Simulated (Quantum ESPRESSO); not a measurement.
# BP (F-43m): modes at Γ and the response to a field

Aim: the zone-centre modes of BP (F-43m).

Program: Quantum ESPRESSO 7.5. Level of theory: DFT PBE, scalar-relativistic, plane waves, GBRV ultrasoft pseudopotentials. Results are calculated unless marked as measured.

The experiments to compare with:

For BP, zinc blende (metal-flux-grown single crystal, 100 K), “Thermal expansion coefficients of high thermal conducting BAs and BP materials” (2019, arxiv:1906.04101) gives, by single-crystal XRD (Mo K-alpha): lattice constant a (cubic a at 100 K) 4.5383 ± 0.0008 Å.

“Boron phosphide under pressure: in situ study by Raman scattering and X-ray diffraction” (2015, arxiv:1505.05714) reports for BP, zinc blende, by Raman scattering, 514.5 nm, backscattering (synthetic BP; powder or crystal not specified, 300 K): Raman mode (TO at Gamma (T2), ambient spectrum) 794 cm⁻¹ [very weak band; the pressure fit in the same paper quotes about 797 cm-1].

Most raw output is cut from this account.

### Step 1. The structure

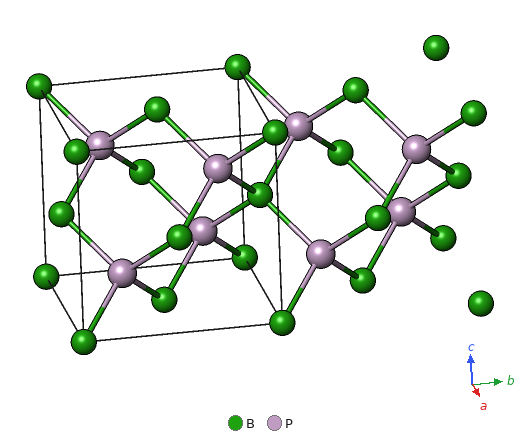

The cell as given, slightly off an axis (boron green, phosphorus pink). 1×2×1 cells are drawn. This picture shows the conventional cell, with its axes. Bonds to atoms that aren't drawn are left out. Some periodic images of atoms are drawn too.

### Step 2. A first look

A cheap run with smearing and empty bands tells whether the crystal has a gap, which decides between fixed occupations and smearing later on.

File probe.in:

```
&control
   calculation = 'scf'
   prefix = 'x'
   outdir = './tmp'
   pseudo_dir = './pseudo'
   tprnfor = .true.
   tstress = .true.
   verbosity = 'high'
/
&system
   ibrav = 2
   celldm(1) = 8.57557715
   nat = 2
   ntyp = 2
   ecutwfc = 50.0
   ecutrho = 400.0
   occupations = 'smearing'
   smearing = 'gaussian'
   degauss = 0.01
/
&electrons
   conv_thr = 1.0d-07
   mixing_beta = 0.7
   electron_maxstep = 100
/
ATOMIC_SPECIES
 B      10.8100  B.upf
 P      30.9738  P.upf
ATOMIC_POSITIONS crystal
 B      0.000000000   0.000000000   0.000000000
 P      0.250000000   0.250000000   0.250000000
K_POINTS automatic
 6 6 6 0 0 0
```

The run is started by

```sh
$ OMP_NUM_THREADS=1 mpirun -n 4 pw.x -nk 4 -in probe.in > probe.out
```

It took 2 s on 4 MPI ranks of Intel Xeon 6975P-C (Granite Rapids), shared host.

Numbers from this step:

```
volume per atom   : 11.68 Å³
pressure          : 1.028 GPa
gap on the k-mesh : 1.345 eV
```

A gap of 1.3 eV opens on this mesh, so the crystal is taken as an insulator; the start stands at 1.0 GPa.

### Step 3. Relaxing the cell and atoms

The relaxation runs at a cutoff a fifth above that of the response, since stress converges more slowly with the basis than frequencies do. Forces and stress are brought to rest with tight thresholds.

File relax.in:

```
&control
   calculation = 'vc-relax'
   prefix = 'x'
   outdir = './tmp'
   pseudo_dir = './pseudo'
   tprnfor = .true.
   tstress = .true.
   forc_conv_thr = 2.0d-05
   etot_conv_thr = 1.0d-07
   nstep = 40
/
&system
   ibrav = 2
   celldm(1) = 8.57557715
   nat = 2
   ntyp = 2
   ecutwfc = 60
   ecutrho = 480.0
   occupations = 'fixed'
   nbnd = 6
/
&electrons
   conv_thr = 1.0d-11
   mixing_beta = 0.7
   electron_maxstep = 100
/
&ions
/
&cell
   press_conv_thr = 0.2
/
ATOMIC_SPECIES
 B      10.8100  B.upf
 P      30.9738  P.upf
ATOMIC_POSITIONS crystal
 B      0.000000000   0.000000000   0.000000000
 P      0.250000000   0.250000000   0.250000000
K_POINTS automatic
 10 10 10 0 0 0
```

The run is started by

```sh
$ OMP_NUM_THREADS=1 mpirun -n 4 pw.x -nk 4 -in relax.in > relax.out
```

Run time: 9.3 s. Hardware: 4 MPI ranks; 36 s of CPU time.

The steps of the relaxation:

| step | energy less that of the first step (eV) | largest force (eV/Å) | pressure (GPa) | volume (Å³) |
| --- | --- | --- | --- | --- |
| 1 | 0.0000 | 0.0000 | 0.87 | 23.36 |
| 2 | -0.0003 | 0.0000 | 0.14 | 23.47 |
| 3 | -0.0003 | 0.0000 | 0.00 | 23.49 |
| 4 | -0.0003 | 0.0000 | 0.00 | 23.49 |
| 5 | -0.0004 | 0.0000 | 0.00 | 23.49 |

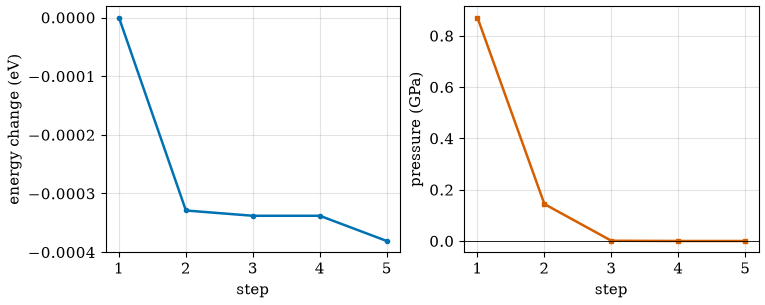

Energy and pressure along the relaxation.

| conventional cell, symmetrised | before | after | change |
| --- | --- | --- | --- |
| a (Å) | 4.538 | 4.546 | +0.2 % |
| b (Å) | 4.538 | 4.546 | +0.2 % |
| c (Å) | 4.538 | 4.546 | +0.2 % |
| volume (Å³/atom) | 11.68 | 11.74 | +0.5 % |

Final coordinates:

```
CELL_PARAMETERS angstrom
-2.27303 0.00000 2.27303
0.00000 2.27303 2.27303
-2.27303 2.27303 0.00000
ATOMIC_POSITIONS crystal
B 0.00000 0.00000 0.00000
P 0.25000 0.25000 0.25000
```

The last row of the table of steps is pw.x's closing run on a basis chosen anew for the final cell, so its energy can jump.

This step gave:

* volume per atom: 11.74 Å³
* pressure: 0 GPa
* gap on the k-mesh: 1.260 eV

The volume changes by +0.5 % from the cell with which this run began.

### Step 4. Self-consistent run for the response

The response is built on this ground state, so it is converged far tighter than an energy would need. With a gap, occupations are fixed, which also allows the response to an electric field.

File scf.in:

```
&control
   calculation = 'scf'
   prefix = 'x'
   outdir = './tmp'
   pseudo_dir = './pseudo'
   tprnfor = .true.
   tstress = .true.
/
&system
   ibrav = 2
   celldm(1) = 8.59081881
   nat = 2
   ntyp = 2
   ecutwfc = 50.0
   ecutrho = 400.0
   occupations = 'fixed'
   nbnd = 6
/
&electrons
   conv_thr = 1.0d-12
   mixing_beta = 0.7
   electron_maxstep = 100
/
ATOMIC_SPECIES
 B      10.8100  B.upf
 P      30.9738  P.upf
ATOMIC_POSITIONS crystal
 B      0.000000000   0.000000000   0.000000000
 P      0.250000000   0.250000000   0.250000000
K_POINTS automatic
 12 12 12 0 0 0
```

The run is started by

```sh
$ OMP_NUM_THREADS=1 mpirun -n 4 pw.x -nk 4 -in scf.in > scf.out
```

Wall time 3.4 s (4 MPI ranks).

Numbers from this step:

- pressure: 0.02200 GPa
- gap on the k-mesh: 1.256 eV

The cell stands at 0.022 GPa, close enough for phonons.

### Step 5. Linear response at Γ

At q = 0 one unit cell holds all displacements; symmetry groups them into irreducible representations that are solved one by one. The response to a field gives ε∞ and the Born charges, which polar modes need.

File ph.in:

```
phonons
&inputph
   prefix = 'x'
   outdir = './tmp'
   fildyn = 'g.dyn'
   tr2_ph = 1.0d-18
   epsil = .true.
/
0.000000000000 0.000000000000 0.000000000000
```

The run is started by

```sh
$ OMP_NUM_THREADS=1 mpirun -n 4 ph.x -nk 4 -in ph.in > ph.out
```

It took 29 s on 4 MPI ranks.

This step gave:

```yaml
miss_of_the_charge_sum_rule: 0.003840 e
largest_acoustic_frequency_at_the_zone_centre_before_the_sum_rule: 1.43 cm⁻¹
highest_optical_zone_centre_mode_no_lo_to_term: 800.1 cm⁻¹
lowest_optical_zone_centre_mode: 800.1 cm⁻¹
mean_high_frequency_dielectric_constant: 9.177
largest_born_charge_in_size_third_of_the_trace: 0.4938 e
```

Born charge (rows field, columns displacement), before the sum rule (e), principal values of the symmetric part by kind of site:

| atom | atoms with these values | low | middle | high | mean |
| --- | --- | --- | --- | --- | --- |
| B1 | 1 | -0.4938 | -0.4938 | -0.4938 | -0.4938 |
| P2 | 1 | 0.4900 | 0.4900 | 0.4900 | 0.4900 |

In full for P2:

```
0.4900 0.0000 0.0000
0.0000 0.4900 0.0000
0.0000 0.0000 0.4900
```

High-frequency dielectric tensor:

```
9.18 0.00 0.00
0.00 9.18 0.00
0.00 0.00 9.18
```

The acoustic modes at Γ come out as far as 1.4 cm⁻¹ from zero, where they should vanish, a small numerical error; the Born charges miss their sum rule by 0.0038 e, which is good.

### Step 6. Zone-centre analysis

A rigid shift of the crystal must cost nothing, but grids and finite bases break this; the acoustic sum rule is imposed before the matrix is diagonalised again. With Born charges the intensities follow, and the static dielectric tensor.

File dynmat.in:

```
&input
   fildyn = 'g.dyn'
   asr = 'simple'
   fileig = 'dynmat.eig'
   lperm = .true.
/
```

The run is started by

```sh
$ dynmat.x -in dynmat.in > dynmat.out
```

Run time: 0.68 s. Hardware: 1 thread.

Read from the output:

```yaml
mean_static_dielectric_constant: 9.276
```

Unit eigenvectors of the mass-weighted matrix after the sum rule; no LO-TO term. Modes at Γ, with each element's share of the kinetic energy:

| mode | frequency (cm⁻¹) | symmetry | B % | P % |
| --- | --- | --- | --- | --- |
| 1 | 0.0 | acoustic | 26 | 74 |
| 2 | 0.0 | acoustic | 26 | 74 |
| 3 | 0.0 | acoustic | 26 | 74 |
| 4 | 800.1 | T2 | 74 | 26 |
| 5 | 800.1 | T2 | 74 | 26 |
| 6 | 800.1 | T2 | 74 | 26 |

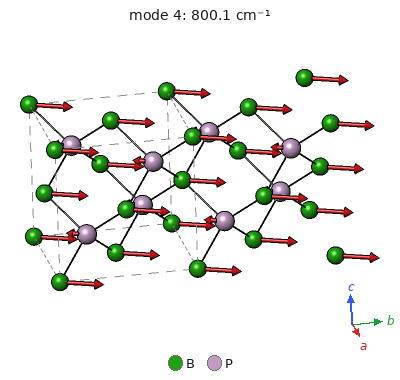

Displacement patterns of mode 4 at Γ; arrows are exaggerated. Bonds to atoms that aren't drawn are left out. 1×2×1 conventional cells are drawn. Some periodic images of atoms are drawn too.

Degenerate modes summed, no LO-TO term. Lines of the infrared spectrum (strongest = 100):

| position (cm⁻¹) | lines merged | label | IR intensity, relative |
| --- | --- | --- | --- |
| 800 | 3 | T2 | 100 |

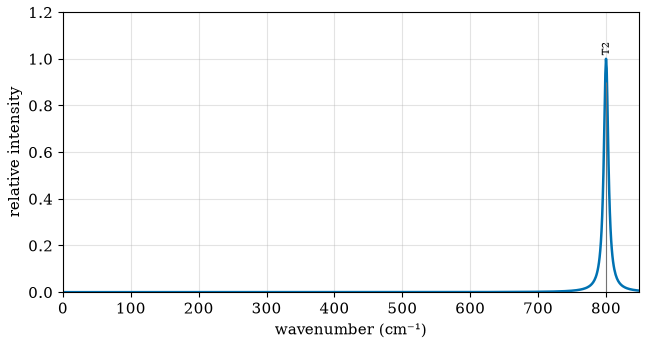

The infrared spectrum, broadened with Lorentzians of width 8 cm⁻¹; bars mark the lines.

Static dielectric tensor (ions relaxed, fixed cell):

```
9.28 0.00 0.00
0.00 9.28 0.00
0.00 0.00 9.28
```

The rule moves no optical mode by more than 0.1 cm⁻¹.

### Step 7. A frozen mode

The atoms are moved along one mode, by 0.015 Å at most in any Cartesian component, and the restoring forces give its frequency without the response code: a check of the response kernel of this functional.

File frozen.in:

```
&control
   calculation = 'scf'
   prefix = 'x'
   outdir = './tmp'
   pseudo_dir = './pseudo'
   tprnfor = .true.
/
&system
   ibrav = 2
   celldm(1) = 8.59081881
   nat = 2
   ntyp = 2
   ecutwfc = 50.0
   ecutrho = 400.0
   occupations = 'fixed'
   nbnd = 6
/
&electrons
   conv_thr = 1.0d-11
   mixing_beta = 0.7
   electron_maxstep = 100
/
ATOMIC_SPECIES
 B      10.8100  B.upf
 P      30.9738  P.upf
ATOMIC_POSITIONS crystal
 B      0.003299556   0.003299556  -0.003299556
 P      0.248848552   0.248848552   0.251151448
K_POINTS automatic
 12 12 12 0 0 0
```

The run is started by

```sh
$ OMP_NUM_THREADS=1 mpirun -n 4 pw.x -nk 4 -in frozen.in > frozen.out
```

The job ended after 6.3 s (4 MPI ranks; 24 s of CPU time).

Numbers from this step:

| Item | Value |
| --- | --- |
| gap on the k-mesh | 1.095 eV |
| frequency from the forces | 799.9 cm⁻¹ |
| frequency from linear response | 800.1 cm⁻¹ |

The forces give 799.9 cm⁻¹ against 800.1 cm⁻¹ from linear response after the sum rule.

### Step 8. Modes along a direction of q (1 0 0)

A longitudinal polar mode sets up a macroscopic field that stiffens it; the term hangs on the direction from which q goes to zero.

File dynmat.in:

```
&input
   fildyn = 'g.dyn'
   asr = 'simple'
   fileig = 'dynmat.eig'
   q(1) = 1.0
   q(2) = 0.0
   q(3) = 0.0
/
```

The run is started by

```sh
$ dynmat.x -in dynmat.in > dynmat.out
```

Wall time 0.65 s (1 thread).

This step gave:

| Quantity | Value |
| --- | --- |
| highest mode moved by the LO-TO term | 804.4 cm⁻¹ |

Zone-centre frequencies as printed; negative means imaginary. Modes:

| mode | frequency (cm⁻¹) |
| --- | --- |
| 1 | 0 |
| 2 | 0 |
| 3 | 0 |
| 4 | 800.1 |
| 5 | 800.1 |
| 6 | 804.4 |

The field moves one mode, from 800 to 804 cm⁻¹; the others stay.

### Step 9. Summary of results

- space group after relaxation: F-43m
- volume per atom: 11.7 Å³
- gap on the k-mesh: 1.26 eV
- highest optical zone-centre mode (no LO-TO term): 800.1 cm⁻¹
- highest mode moved by the LO-TO term: 804.4 cm⁻¹
- mean high-frequency dielectric constant: 9.18
- largest Born charge in size (third of the trace): 0.494 e
- mean static dielectric constant: 9.28
- imaginary optical modes at the zone centre (no q mesh in this session): none

What this shows: At the PBE level the optical modes of BP (F-43m) at the zone centre (no LO-TO term) lie at 800 cm⁻¹. Along the directions run, the highest mode that the macroscopic field moves lies at 804 cm⁻¹. Lattice motion raises the mean dielectric constant from 9.177 to 9.276. The Lyddane-Sachs-Teller relation holds: (ωLO/ωTO)² is 1.01 and ε₀/ε∞ is 1.01. These are harmonic frequencies at zero temperature: anharmonic shifts and linewidths and thermal expansion are left out.

Comparison with the measured values:

```
                                      quantity  measured  PBE GBRV ultrasoft, Quantum ESPRESSO
                        lattice constant a (Å)    4.5383                        4.546 (+0.2 %)
Raman mode, TO at Gamma (T2), ambient … (cm⁻¹)       794                          800 (+0.8 %)
```

Measured values from arxiv:1906.04101 (2019) and arxiv:1505.05714 (2015).

How well it matches: The lattice constant a is off by +0.2 %: good agreement. The Raman mode is off by +0.8 %: good agreement. The grades are ours: good and fair within 0.7 and 1.5 % for the lattice constant a and 3 and 7 % for the Raman mode. Zero-point motion and thermal expansion (measured at up to 300 K) are not in the computed lattice constants and Raman mode.

[Host names and launcher messages were left out of these logs when they were recorded.]

[Logs are printed without paths, hosts, clocks, repeated set-up lines and the standing remarks that a program may print on its own settings, such as how far it seeks lower states.]

[Hosts, paths, dates, database ids (printed as entryN), source tags and the programs' standing remarks are cut or masked in the printed files.]
